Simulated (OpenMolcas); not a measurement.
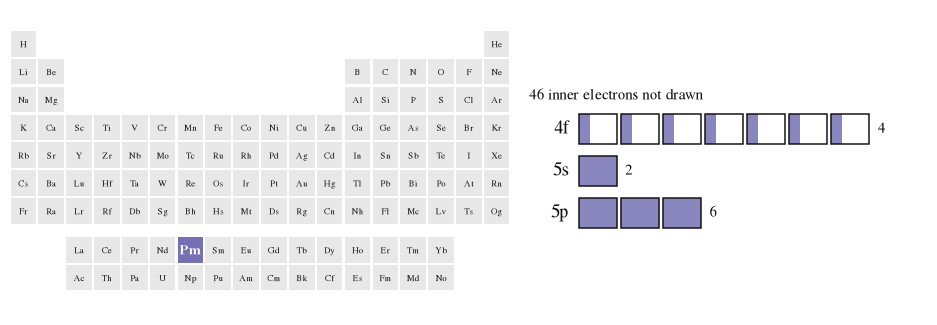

Left, the place of promethium in the periodic table; right, the outer shells of the leading configuration of the lowest level: a box for each of the 2l + 1 orbitals, shaded by the share of the shell that is filled, with the electron count at the right.

## Multiconfigurational calculation: Pm³⁺ (part 1 of 2)

System: Pm³⁺, among 6 point charges of −1 e at 2.34 Å, tetragonal octahedron (D4h), axial distortion 1.14, whose field is part of the energies.
Method: state-averaged CASSCF, active space 4 electrons in the shell 4f, basis ANO-RCC-VDZP, DKH2 scalar Hamiltonian, spin-orbit coupling by RASSI with atomic mean-field integrals (OpenMolcas).

### Log (extracts)
```
--- SEWARD ---
Basis set label: PM.ANO-RCC...7S6P4D2F1G.

      Electronic valence basis set:
      ------------------
      Associated Effective Charge  61.000000 au
      Associated Actual Charge     61.000000 au
      Nuclear Model: Point charge

      Shell  nPrim  nBasis  Cartesian Spherical Contaminant
         s      25       7        X
         p      22       6        X
         d      15       4                 X
         f      11       2                 X
         g       4       1                 X
                  Relativistic Douglas-Kroll-Hess integrals:
                    - DKH order of Hamiltonian: 2
                    - DKH order of Properties : 0
                  Atomic mean-field integrals
--- RASSCF ---
Wave function specifications:
      -----------------------------

      Number of closed shell electrons          54
      Number of electrons in active shells       4
      Max number of holes in RAS1 space          0
      Max nr of electrons in RAS3 space          0
      Number of inactive orbitals               27
      Number of active orbitals                  7
      Number of secondary orbitals              34
      Spin quantum number                      2.0
      State symmetry                             1
Orbital specifications:
      -----------------------

      Symmetry species                           1   2
                                                ag  au
      Frozen orbitals                            0   0
      Inactive orbitals                         15  12
      Active orbitals                            0   7
      RAS1 orbitals                              0   0
      RAS2 orbitals                              0   7
      RAS3 orbitals                              0   0
      Secondary orbitals                        21  13
      Deleted orbitals                           0   0
      Number of basis functions                 36  32
      Number of CSFs                            35
      Number of root(s) required                35
      Iter CI   SX   CI       RASSCF       Energy    max ROT     max BLB   max BLB  Level Ln srch  Step   QN
          iter iter root      energy       change     param      element    value   shift minimum  type update
 Nr of preliminary CI iterations:   1
      Total energies have been shifted. Add               -10000.00 au
        1   1    7    0   -14.58857170    0.00E+00  -1.05E-01*  10  23 2 -2.91E-01*  0.06   0.00    SX    NO
        2   1    8    0   -14.70303521   -1.14E-01* -6.13E-02   13  21 1 -1.28E-01*  0.47   0.00    SX    NO
        3   1    8    0   -14.72819461   -2.52E-02* -2.44E-02   12  20 1  5.33E-02*  0.29   0.00    SX    NO
        4   1    7    0   -14.73204261   -3.85E-03*  1.35E-02   10  18 1 -2.63E-02*  0.37   0.00    SX    NO
        5   1    7    0   -14.73310044   -1.06E-03*  4.17E-03   12  20 1  1.32E-02*  0.33   0.68    QN   YES
        6   1    6    0   -14.73342358   -3.23E-04*  1.68E-04   10  20 2  4.81E-04*  0.34   1.01    QN   YES
        7   1    5    0   -14.73342395   -3.70E-07*  8.49E-05   10  20 2  1.38E-04*  0.34   1.19    QN   YES
        8   1    5    0   -14.73342399   -4.27E-08* -3.10E-05    9  25 2 -3.19E-05   0.34   0.89    QN   YES
        9   1    4    0   -14.73342399   -3.09E-09   3.12E-06   10  20 2 -6.49E-06   0.34   1.04    QN   YES
      Convergence after  9 iterations
       10   1    4    0   -14.73342399   -2.26E-10   3.12E-06   11  13 2 -2.42E-06   0.34   1.04    QN   YES
      Natural orbitals and occupation numbers for root  1
      sym 2:   0.017801   0.422084   0.989136   0.580806   0.982201   0.420261   0.587711
      Natural orbitals and occupation numbers for root  2
      sym 2:   0.580806   0.017801   0.982201   0.422084   0.989136   0.420261   0.587711
      Natural orbitals and occupation numbers for root  3
      sym 2:   0.490129   0.793765   0.490130   0.518415   0.554055   0.599451   0.554055
::    RASSCF root number  1 Total energy: -10014.80308772
::    RASSCF root number  2 Total energy: -10014.80308772
::    RASSCF root number  3 Total energy: -10014.80308267
::    RASSCF root number  4 Total energy: -10014.80297712
::    RASSCF root number  5 Total energy: -10014.80290874
::    RASSCF root number  6 Total energy: -10014.80290833
::    RASSCF root number  7 Total energy: -10014.80284515
::    RASSCF root number  8 Total energy: -10014.80284515
::    RASSCF root number  9 Total energy: -10014.80274070
::    RASSCF root number 10 Total energy: -10014.80192694
::    RASSCF root number 11 Total energy: -10014.80188749
::    RASSCF root number 12 Total energy: -10014.80188749
::    RASSCF root number 13 Total energy: -10014.80185237
::    RASSCF root number 14 Total energy: -10014.73421873
::    RASSCF root number 15 Total energy: -10014.73385496
::    RASSCF root number 16 Total energy: -10014.73385496
::    RASSCF root number 17 Total energy: -10014.73359002
::    RASSCF root number 18 Total energy: -10014.73355890
::    RASSCF root number 19 Total energy: -10014.73347244
::    RASSCF root number 20 Total energy: -10014.73258834
::    RASSCF root number 21 Total energy: -10014.73258834
::    RASSCF root number 22 Total energy: -10014.69483469
::    RASSCF root number 23 Total energy: -10014.69435295
::    RASSCF root number 24 Total energy: -10014.69435295
::    RASSCF root number 25 Total energy: -10014.69426640
::    RASSCF root number 26 Total energy: -10014.69409538
::    RASSCF root number 27 Total energy: -10014.69376760
::    RASSCF root number 28 Total energy: -10014.69300697
::    RASSCF root number 29 Total energy: -10014.69300413
::    RASSCF root number 30 Total energy: -10014.69300413
--- RASSCF ---
Wave function specifications:
      -----------------------------

      Number of closed shell electrons          54
      Number of electrons in active shells       4
      Max number of holes in RAS1 space          0
      Max nr of electrons in RAS3 space          0
      Number of inactive orbitals               27
      Number of active orbitals                  7
      Number of secondary orbitals              34
      Spin quantum number                      1.0
      State symmetry                             1
Orbital specifications:
      -----------------------

      Symmetry species                           1   2
                                                ag  au
      Frozen orbitals                            0   0
      Inactive orbitals                         15  12
      Active orbitals                            0   7
      RAS1 orbitals                              0   0
      RAS2 orbitals                              0   7
      RAS3 orbitals                              0   0
      Secondary orbitals                        21  13
      Deleted orbitals                           0   0
      Number of basis functions                 36  32
      Number of CSFs                           210
      Number of root(s) required               162
      Iter CI   SX   CI       RASSCF       Energy    max ROT     max BLB   max BLB  Level Ln srch  Step   QN
          iter iter root      energy       change     param      element    value   shift minimum  type update
 Nr of preliminary CI iterations:   1
        1   1    0    0-10014.63927956    0.00E+00   0.00E+00   13  26 2 -6.86E-03*  0.00   0.00    SX    NO
      Natural orbitals and occupation numbers for root  1
      sym 2:   0.542481   0.542481   0.601286   0.554539   0.601286   0.572411   0.585516
      Natural orbitals and occupation numbers for root  2
      sym 2:   0.538701   0.551105   0.580843   0.600706   0.600861   0.573892   0.553893
      Natural orbitals and occupation numbers for root  3
      sym 2:   0.538701   0.600706   0.551105   0.553893   0.600861   0.573892   0.580843
::    RASSCF root number  1 Total energy: -10014.72031441
::    RASSCF root number  2 Total energy: -10014.72029800
::    RASSCF root number  3 Total energy: -10014.72029800
::    RASSCF root number  4 Total energy: -10014.72027561
::    RASSCF root number  5 Total energy: -10014.72013791
::    RASSCF root number  6 Total energy: -10014.72009171
::    RASSCF root number  7 Total energy: -10014.72009171
::    RASSCF root number  8 Total energy: -10014.72001229
::    RASSCF root number  9 Total energy: -10014.71999899
::    RASSCF root number 10 Total energy: -10014.71993167
::    RASSCF root number 11 Total energy: -10014.71993167
::    RASSCF root number 12 Total energy: -10014.71992952
::    RASSCF root number 13 Total energy: -10014.71992952
::    RASSCF root number 14 Total energy: -10014.71989499
::    RASSCF root number 15 Total energy: -10014.71989420
::    RASSCF root number 16 Total energy: -10014.69792536
::    RASSCF root number 17 Total energy: -10014.69782884
::    RASSCF root number 18 Total energy: -10014.69763748
::    RASSCF root number 19 Total energy: -10014.69763748
::    RASSCF root number 20 Total energy: -10014.69754481
::    RASSCF root number 21 Total energy: -10014.69754481
::    RASSCF root number 22 Total energy: -10014.69731514
::    RASSCF root number 23 Total energy: -10014.69631804
::    RASSCF root number 24 Total energy: -10014.69609197
::    RASSCF root number 25 Total energy: -10014.69609197
::    RASSCF root number 26 Total energy: -10014.69593022
::    RASSCF root number 27 Total energy: -10014.68906680
::    RASSCF root number 28 Total energy: -10014.68905753
::    RASSCF root number 29 Total energy: -10014.68890421
::    RASSCF root number 30 Total energy: -10014.68890421
--- RASSCF ---
Wave function specifications:
      -----------------------------

      Number of closed shell electrons          54
      Number of electrons in active shells       4
      Max number of holes in RAS1 space          0
      Max nr of electrons in RAS3 space          0
      Number of inactive orbitals               27
      Number of active orbitals                  7
      Number of secondary orbitals              34
      Spin quantum number                      0.0
      State symmetry                             1
Orbital specifications:
      -----------------------

      Symmetry species                           1   2
                                                ag  au
      Frozen orbitals                            0   0
      Inactive orbitals                         15  12
      Active orbitals                            0   7
      RAS1 orbitals                              0   0
      RAS2 orbitals                              0   7
      RAS3 orbitals                              0   0
      Secondary orbitals                        21  13
      Deleted orbitals                           0   0
      Number of basis functions                 36  32
      Number of CSFs                           196
      Number of root(s) required               162
      Iter CI   SX   CI       RASSCF       Energy    max ROT     max BLB   max BLB  Level Ln srch  Step   QN
          iter iter root      energy       change     param      element    value   shift minimum  type update
 Nr of preliminary CI iterations:   1
        1   1    0    0-10014.56949276    0.00E+00   0.00E+00   13  26 2 -1.16E-02*  0.00   0.00    SX    NO
      Natural orbitals and occupation numbers for root  1
      sym 2:   0.415440   0.420561   0.415440   0.946730   0.420561   0.678063   0.703204
      Natural orbitals and occupation numbers for root  2
      sym 2:   0.367343   0.873348   0.734462   0.622437   0.191691   0.670815   0.539903
      Natural orbitals and occupation numbers for root  3
      sym 2:   0.191691   0.539903   0.367343   0.734462   0.873348   0.670815   0.622437
::    RASSCF root number  1 Total energy: -10014.67031047
::    RASSCF root number  2 Total energy: -10014.67028055
::    RASSCF root number  3 Total energy: -10014.67028055
::    RASSCF root number  4 Total energy: -10014.67021815
::    RASSCF root number  5 Total energy: -10014.67013981
::    RASSCF root number  6 Total energy: -10014.67001740
::    RASSCF root number  7 Total energy: -10014.67001740
::    RASSCF root number  8 Total energy: -10014.66982011
::    RASSCF root number  9 Total energy: -10014.66980944
::    RASSCF root number 10 Total energy: -10014.66957289
::    RASSCF root number 11 Total energy: -10014.66957289
::    RASSCF root number 12 Total energy: -10014.66928739
::    RASSCF root number 13 Total energy: -10014.66928516
::    RASSCF root number 14 Total energy: -10014.66891194
::    RASSCF root number 15 Total energy: -10014.66891194
::    RASSCF root number 16 Total energy: -10014.66836535
::    RASSCF root number 17 Total energy: -10014.66836531
::    RASSCF root number 18 Total energy: -10014.65503536
::    RASSCF root number 19 Total energy: -10014.65473893
::    RASSCF root number 20 Total energy: -10014.65441960
::    RASSCF root number 21 Total energy: -10014.65435313
::    RASSCF root number 22 Total energy: -10014.65435313
::    RASSCF root number 23 Total energy: -10014.64419793
::    RASSCF root number 24 Total energy: -10014.64419793
::    RASSCF root number 25 Total energy: -10014.64382775
::    RASSCF root number 26 Total energy: -10014.64359437
::    RASSCF root number 27 Total energy: -10014.64337182
::    RASSCF root number 28 Total energy: -10014.64233787
::    RASSCF root number 29 Total energy: -10014.64186073
::    RASSCF root number 30 Total energy: -10014.64186073
```

(Continued in part 2.) Outcome of the run: converged.

Cost: the OpenMolcas run behind this took 72 s of wall time on one thread (processor not recorded). Launch command: `OMP_NUM_THREADS=1 MOLCAS_MEM=2252 MOLCAS_PROJECT=a pymolcas a.inp > a.log`.
